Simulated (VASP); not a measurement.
# LuNiC₂: crystal structure

LuNiC₂, orthorhombic, space group Amm2 (No. 38), a = 3.424 Å, b = 4.437 Å and c = 5.913 Å. This is the relaxed structure, by SCAN in VASP.

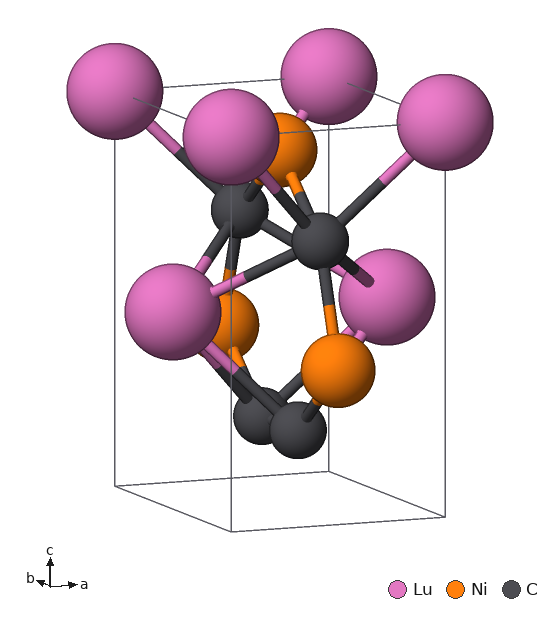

An atom on a face belongs half to this cell, one on an edge a quarter and one at a corner an eighth, since the neighbouring cells share it. That gives:

| element | place | drawn | share of each | atoms |
| --- | --- | --- | --- | --- |
| Lu | on an edge | 4 | 1/4 | 1 |
| Lu | on a face | 2 | 1/2 | 1 |
| Ni | on a face | 2 | 1/2 | 1 |
| Ni | inside | 1 | 1 | 1 |
| C | inside | 4 | 1 | 4 |

So the cell holds 2 Lu, 2 Ni and 4 C, which is two formula units of LuNiC₂.

Its volume is 89.85 Å³ and the atoms in it weigh 515.36 u, so the density is 515.36 × 1.6605 / 89.85 = 9.52 g/cm³.

The run (VASP, cell relaxation, SCAN, spin-polarised, LuNiC2, 4 atoms, k-mesh 7×6×6, cutoff 560 eV) took 5.7 min on 8 MPI ranks of AMD EPYC 9R45 (Zen 5), shared host.
